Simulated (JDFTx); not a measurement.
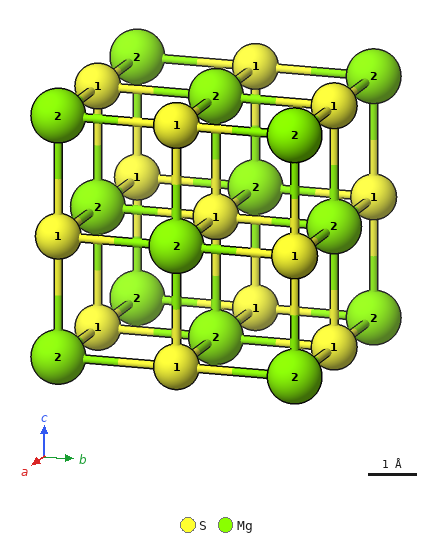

**Figure 1.** The structure as given in the input (ball-and-stick view of the cell 4 times as large as that of the calculation, set on its symmetry axes, seen slightly off an axis; atoms are numbered from 1 in the order of the input). An atom can appear more than once, as a periodic image.

## Band-structure run, with input and output: MgS

The run: band-structure run of MgS (Fm-3m, 2 atoms in the cell). Method and program: Kohn-Sham DFT of a periodic cell, r2SCAN, SG15-PBE-1.2, no spin polarisation (JDFTx 1.7.0 (patched build)).

The structure derives from an entry of the Crystallography Open Database.

Input file:
```
lattice \
    0.0000000000     4.9164059721     4.9164059721 \
    4.9164059721     0.0000000000     4.9164059721 \
    4.9164059721     4.9164059721     0.0000000000
coords-type Cartesian
ion S      4.9164059721     4.9164059721     4.9164059721 1
ion Mg     0.0000000000     0.0000000000     0.0000000000 1

ion-species pseudo/S.upf
ion-species pseudo/Mg.upf
elec-cutoff 40 320
elec-ex-corr mgga-x-r2scan mgga-c-r2scan
elec-smearing Fermi 0.0018374661
elec-n-bands 14
electronic-minimize nIterations 30 energyDiffThreshold 1e-06
davidson-band-ratio 1.3
forces-output-coords Cartesian
include path.kpoints
symmetries none
fix-electron-density run.$VAR

dump-name bands.$VAR
dump End Ecomponents EigStats BandEigs Kpoints Forces
```

File path.kpoints:
```
kpoint +0.0000000000 +0.0000000000 +0.0000000000 0.020000000000
kpoint +0.0714285714 +0.0000000000 +0.0714285714 0.020000000000
kpoint +0.1428571429 +0.0000000000 +0.1428571429 0.020000000000
kpoint +0.2142857143 +0.0000000000 +0.2142857143 0.020000000000
kpoint +0.2857142857 +0.0000000000 +0.2857142857 0.020000000000
kpoint +0.3571428571 +0.0000000000 +0.3571428571 0.020000000000
kpoint +0.4285714286 +0.0000000000 +0.4285714286 0.020000000000
kpoint +0.5000000000 +0.0000000000 +0.5000000000 0.020000000000
kpoint +0.5000000000 +0.0833333333 +0.5833333333 0.020000000000
kpoint +0.5000000000 +0.1666666667 +0.6666666667 0.020000000000
kpoint +0.5000000000 +0.2500000000 +0.7500000000 0.020000000000
kpoint +0.4375000000 +0.3125000000 +0.7500000000 0.020000000000
kpoint +0.3750000000 +0.3750000000 +0.7500000000 0.020000000000
kpoint +0.3281250000 +0.3281250000 +0.6562500000 0.020000000000
kpoint +0.2812500000 +0.2812500000 +0.5625000000 0.020000000000
kpoint +0.2343750000 +0.2343750000 +0.4687500000 0.020000000000
kpoint +0.1875000000 +0.1875000000 +0.3750000000 0.020000000000
kpoint +0.1406250000 +0.1406250000 +0.2812500000 0.020000000000
kpoint +0.0937500000 +0.0937500000 +0.1875000000 0.020000000000
kpoint +0.0468750000 +0.0468750000 +0.0937500000 0.020000000000
kpoint +0.0000000000 +0.0000000000 +0.0000000000 0.020000000000
kpoint +0.0833333333 +0.0833333333 +0.0833333333 0.020000000000
kpoint +0.1666666667 +0.1666666667 +0.1666666667 0.020000000000
kpoint +0.2500000000 +0.2500000000 +0.2500000000 0.020000000000
kpoint +0.3333333333 +0.3333333333 +0.3333333333 0.020000000000
kpoint +0.4166666667 +0.4166666667 +0.4166666667 0.020000000000
kpoint +0.5000000000 +0.5000000000 +0.5000000000 0.020000000000
kpoint +0.5250000000 +0.4500000000 +0.5250000000 0.020000000000
kpoint +0.5500000000 +0.4000000000 +0.5500000000 0.020000000000
kpoint +0.5750000000 +0.3500000000 +0.5750000000 0.020000000000
kpoint +0.6000000000 +0.3000000000 +0.6000000000 0.020000000000
kpoint +0.6250000000 +0.2500000000 +0.6250000000 0.020000000000
kpoint +0.5625000000 +0.2500000000 +0.6875000000 0.020000000000
kpoint +0.5000000000 +0.2500000000 +0.7500000000 0.020000000000
kpoint +0.5000000000 +0.2916666667 +0.7083333333 0.020000000000
kpoint +0.5000000000 +0.3333333333 +0.6666666667 0.020000000000
kpoint +0.5000000000 +0.3750000000 +0.6250000000 0.020000000000
kpoint +0.5000000000 +0.4166666667 +0.5833333333 0.020000000000
kpoint +0.5000000000 +0.4583333333 +0.5416666667 0.020000000000
kpoint +0.5000000000 +0.5000000000 +0.5000000000 0.020000000000
kpoint +0.4791666667 +0.4791666667 +0.5416666667 0.020000000000
kpoint +0.4583333333 +0.4583333333 +0.5833333333 0.020000000000
kpoint +0.4375000000 +0.4375000000 +0.6250000000 0.020000000000
kpoint +0.4166666667 +0.4166666667 +0.6666666667 0.020000000000
kpoint +0.3958333333 +0.3958333333 +0.7083333333 0.020000000000
kpoint +0.3750000000 +0.3750000000 +0.7500000000 0.020000000000
kpoint +0.6250000000 +0.2500000000 +0.6250000000 0.020000000000
kpoint +0.5833333333 +0.1666666667 +0.5833333333 0.020000000000
kpoint +0.5416666667 +0.0833333333 +0.5416666667 0.020000000000
kpoint +0.5000000000 +0.0000000000 +0.5000000000 0.020000000000
```

Machine: 1 thread of AMD EPYC (Zen 3), 200 GiB of memory available, shared host.

Command:
```bash
jdftx -c 1 -i bands.in -o bands.out
```

What the program printed:
```
*************** JDFTx 1.7.0 (patched build) ***************

Input parsed successfully to the following command list (including defaults):
[... the input with its defaults ...]

---------- Initializing the Grid ----------
R =
[            0      4.91641      4.91641  ]
[      4.91641            0      4.91641  ]
[      4.91641      4.91641            0  ]
unit cell volume = 237.669
G =
[  -0.639002   0.639002   0.639002  ]
[   0.639002  -0.639002   0.639002  ]
[   0.639002   0.639002  -0.639002  ]
Minimum fftbox size, Smin = [  56  56  56  ]
Chosen fftbox size, S = [  56  56  56  ]

---------- Initializing tighter grid for wavefunction operations ----------
R =
[            0      4.91641      4.91641  ]
[      4.91641            0      4.91641  ]
[      4.91641      4.91641            0  ]
unit cell volume = 237.669
G =
[  -0.639002   0.639002   0.639002  ]
[   0.639002  -0.639002   0.639002  ]
[   0.639002   0.639002  -0.639002  ]
Minimum fftbox size, Smin = [  40  40  40  ]
Chosen fftbox size, S = [  40  40  40  ]

---------- Exchange Correlation functional ----------
Initialized LibXC exchange functional 'Re-regularized SCAN exchange by Furness et al'
Initialized LibXC correlation functional 'Re-regularized SCAN correlation by Furness et al'

---------- Setting up pseudopotentials ----------
Width of ionic core gaussian charges (only for fluid interactions / plotting) set to 0

Reading pseudopotential file 'pseudo/S.upf':
  'S' pseudopotential, 'PBE' functional
  Generated using ONCVPSP code by D. R. Hamann
  6 valence electrons, 0 orbitals, 4 projectors, 602 radial grid points, with lMax = 1
  Core radius for overlap checks: 1.63 bohrs.

Reading pseudopotential file 'pseudo/Mg.upf':
  'Mg' pseudopotential, 'PBE' functional
  Generated using ONCVPSP code by D. R. Hamann
  10 valence electrons, 0 orbitals, 4 projectors, 602 radial grid points, with lMax = 1
  Core radius for overlap checks: 2.17 bohrs.

Initialized 2 species with 2 total atoms.

Folded 50 k-points by 1x1x1 to 50 k-points.

---------- Setting up k-points, bands, fillings ----------
No reducable k-points.
Computing the number of bands and number of electrons
Calculating initial fillings.
nElectrons:  16.000000   nBands: 14   nStates: 50

----- Setting up reduced wavefunction bases (one per k-point) -----
average nbasis = 2867.540 , ideal nbasis = 2871.820

---------- Setting up ewald sum ----------
Optimum gaussian width for ewald sums = 2.232947 bohr.
Real space sum over 1331 unit cells with max indices [  5  5  5  ]
Reciprocal space sum over 2197 terms with max indices [  6  6  6  ]

---------- Allocating electronic variables ----------
Reading n from file 'run.n' ... done
Reading tau from file 'run.tau' ... done
Initializing wave functions:  (No orbitals for LCAO)  bandwidth-limited random numbers

----------- Band structure minimization -------------
Minimization will be done independently for each quantum number.

---- Minimization of quantum number:     0  [ +0.0000000 +0.0000000 +0.0000000 ]  0.040000000 ----
BandDavidson: Iter:   0  Eband: +0.244366082895046
BandDavidson: Iter:   1  Eband: +0.009200646985214  dEband: -2.351654e-01
BandDavidson: Iter:   2  Eband: -0.088819083366862  dEband: -9.801973e-02
BandDavidson: Iter:   3  Eband: -0.106035400334949  dEband: -1.721632e-02
[... 704 lines of inner loops ...]
BandDavidson: Iter:   9  Eband: -0.101379493342953  dEband: -3.347101e-06
BandDavidson: Iter:  10  Eband: -0.101380446089582  dEband: -9.527466e-07
BandDavidson: Converged (dEband<1.000000e-06)
	FillingsUpdate:  mu: +0.300000000  nElectrons: 16.000000

Dumping 'bands.eigStats' ...
	eMin: -2.623375 at state 3 ( [ +0.214286 +0.000000 +0.214286 ] spin 0 )
	HOMO: +0.240517 at state 0 ( [ +0.000000 +0.000000 +0.000000 ] spin 0 )
	mu  : +0.300000
	LUMO: +0.369218 at state 7 ( [ +0.500000 +0.000000 +0.500000 ] spin 0 )
	eMax: +0.837727 at state 9 ( [ +0.500000 +0.166667 -0.333333 ] spin 0 )
	HOMO-LUMO gap: +0.128702
	Optical gap  : +0.166609 at state 0 ( [ +0.000000 +0.000000 +0.000000 ] spin 0 )
Done!
```

Summary:

| quantity | value |
| --- | --- |
| outcome | converged |
| space group (tolerance 0.01 Å) | Fm-3m (225) |
| electrons treated | 16 |
| gap on the band path | 3.50 eV |
| wall time | 64 s |
| peak memory | 0.09 GiB |

Remarks:

Points of doubt noted for this run: coarse mesh; metagga forces on grid. The k-point mesh is coarse for a cell of this size, so the results may not be converged.
